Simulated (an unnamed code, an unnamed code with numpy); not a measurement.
# Ac2O3: gap against V/V0, fitted and tested on a withheld row

The database entry behind the starting cell is an old determination (1949), so it need not match the best structure at ambient conditions.

System: Ac2O3, 2 Ac and 3 O in the cell, space group P-3m1. Cell as run: a = 4.080, b = 4.080, c = 6.300 Å, angles 90.0, 90.0, 120.0°, 5 atoms. From the study “Ac2O3: band edges against volume”.

Method: DFT PBEsol, scalar-relativistic, plane waves, PAW (unnamed code). Settings shared by all rows: cutoff 590 eV, 6×6×4 k-mesh, Gaussian occupations. A parabola through the 4 points from -4.2 to 3.4 GPa with the conduction minimum at Γ gives a gap of 3.52 eV and a slope of 46 meV/GPa at zero pressure. Semilocal functionals usually give gaps that are too small, and light masses that are too light along with them. Spin–orbit coupling is left out, which can shift and split bands of the heavier elements.

Computed values, one withheld:

```csv
V/V0,gap (eV)
0.95,3.6652
0.975,3.5422
1,3.4248
1.025,?
1.05,3.2000
```

Choose a law, fit it, and give the withheld gap (V/V0 = 1.025).

**Law.** While the same band edges bound the gap, it moves smoothly with the deformation; a parabola in u = ln(V/1) holds the slope and its change. In symbols, E_g = c0 + c1 u + c2 u², with gap in eV.

**Fit.** Least squares on 4 rows gives c0 = 3.42447, c1 = -4.64374 and c2 = 0.903823.

```csv
V/V0,u,computed,fit,computed − fit
0.95,-0.051293,3.6652,3.66504,0.00016
0.975,-0.025318,3.5422,3.54262,-0.00042
1,0,3.4248,3.42447,0.00033
1.05,0.04879,3.2000,3.20005,-0.00005
```

The slope at u = 0 is -4.64 eV per unit of ln V, the volume deformation potential of the gap.

**Prediction.** At V/V0 = 1.025, u = 0.024693, so the law predicts 3.31036 eV. The computed value is 3.3106 eV, 0.00024 above the prediction (under 0.1 % of it). The row lies between fitted rows, so this is an interpolation.

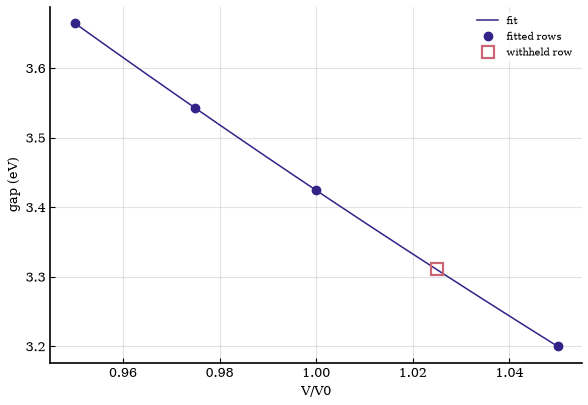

The rows, the fitted law and the withheld row.

Measured cost of this study's runs, whether or not they are used above (unnamed code, PBEsol, Ac2O3, 5 atoms, k-mesh 6×6×4, cutoff 590 eV), all on 4 threads of Arm Neoverse V1, shared host:

| run | dense mesh | runs | wall time |
| --- | --- | --- | --- |
| SCF | – | 1 | 3.1 s |
| relaxation of atoms | – | 1 | 17 s |
| SCF, dense-mesh levels and bands, from a saved state | 12×12×6 | 5 | 12 to 13 s each |
| SCF and states at listed k-points, from a saved state | – | 14 | 3.6 to 24 s each |
| cell relaxation | – | 4 | 19 to 23 s each |

Each time is that of one step. Some steps read the files of earlier runs, which need not all be listed here.

[Launcher and loader lines and one remark on files are left out of these logs.]

[Logs are printed without paths, hosts, clocks, repeated set-up lines and the standing remarks that a program may print on its own settings, such as how far it seeks lower states.]

[Hosts, paths, dates, database ids (printed as entryN), source tags and the programs' standing remarks are cut or masked in the printed files.]
